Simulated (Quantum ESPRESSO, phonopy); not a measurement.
## BAs: zero-point energy against volume, fitted and tested on a withheld row

System: BAs, 1 B and 1 As in the cell, space group F-43m. From the study “BAs (F-43m): a volume series of phonon spectra”.

Method: DFT PBE, scalar-relativistic, plane waves, GBRV ultrasoft pseudopotentials (Quantum ESPRESSO 7.5). Settings shared by all rows: cutoff 40 Ry. The supercell is 8.5 Å across at its narrowest and was not tested against a larger one: only its own wavevectors are exact, and acoustic branches between them, with the entropy at low temperature, can be off.

The table, with one value held back:

| volume (Å³/atom) | zero-point energy (meV/atom) |
| --- | --- |
| 13.573 | 82.205 |
| 13.783 | ? |
| 13.992 | 79.520 |
| 14.202 | 78.225 |
| 14.412 | 76.810 |
| 14.692 | 75.160 |

**Question.** Choose a law, fit it, and give the withheld zero-point energy (volume = 13.783 Å³/atom).

**Law.** The zero-point energy is half the sum of ħω, so with a mean Grüneisen parameter its logarithm is a straight line in u = ln(V/14.202). In symbols, ln E_zp = c0 + c1 u, with zero-point energy in meV/atom.

**Fit.** Least squares on 5 rows: the means are -0.0023198 for u and 4.36114 for ln E_zp; the sums about the means are Sxx = 0.00361311 and Sxy = -0.00409874. So c1 = Sxy/Sxx = -1.13441 and c0 = 4.36114 − c1 × (-0.0023198) = 4.35851.

```csv
volume (Å³/atom),u,ln E_zp,computed,fit,computed − fit
13.573,-0.0453,4.4092,82.205,82.2611,-0.0561
13.992,-0.014897,4.3760,79.520,79.4724,0.0476
14.202,0,4.3596,78.225,78.1406,0.0844
14.412,0.014678,4.3413,76.810,76.8503,-0.0403
14.692,0.03392,4.3196,75.160,75.1909,-0.0309
```

The slope gives a mean γ = −c1 = 1.13, weighted by frequency.

**Prediction.** At volume = 13.783 Å³/atom, u = -0.029947, the fit gives ln E_zp = 4.3925, so the law predicts 80.8408 meV/atom. The computed value is 80.850 meV/atom, 0.0092 above the prediction (under 0.1 % of it). The row lies between fitted rows, so this is an interpolation.

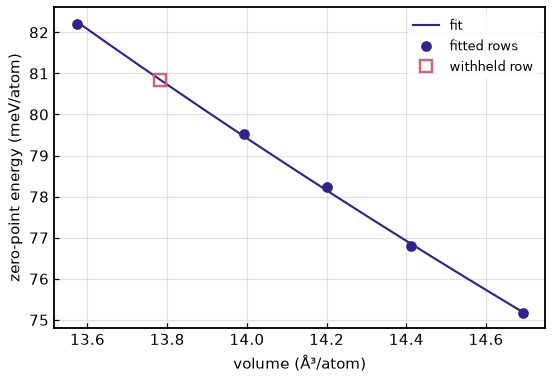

The rows, the fitted law and the withheld row.

Measured cost of this study's runs, whether or not they are used above (PBE, BAs, cutoff 40 Ry), on shared hosts:

| program | run | atoms | k-mesh | supercell | hardware | runs | wall time |
| --- | --- | --- | --- | --- | --- | --- | --- |
| Quantum ESPRESSO's pw.x | SCF | 2 | 6×6×6 | – | 8 MPI ranks of Arm Neoverse V1 | 1 | 1.2 s |
| Quantum ESPRESSO's pw.x | cell relaxation | 2 | 10×10×10 | – | 8 MPI ranks of Arm Neoverse V1 | 1 | 4.9 s |
| Quantum ESPRESSO's pw.x | SCF | 2 | 12×12×12 | – | 8 MPI ranks of Arm Neoverse V1 | 6 | 2.2 to 2.9 s each |
| Quantum ESPRESSO's ph.x | phonons by linear response | 2 | 12×12×12 | – | 8 MPI ranks of Arm Neoverse V1 | 6 | 19 to 29 s each |
| Quantum ESPRESSO's pw.x | SCF | 54 in the unit cell | 3×3×3 | 3×3×3 | 4 MPI ranks of Arm Neoverse V1 | 7 | 14 to 16 min each |

Each time is that of one step. Some steps read the files of earlier runs, which need not all be listed here.

[Logs are printed without paths, hosts, clocks, repeated set-up lines and the standing remarks that a program may print on its own settings, such as how far it seeks lower states.]

[Hosts, paths, dates, database ids (printed as entryN), source tags and the programs' standing remarks are cut or masked in the printed files.]

[A step with changed settings may run another functional than the one named; its input shows which.]
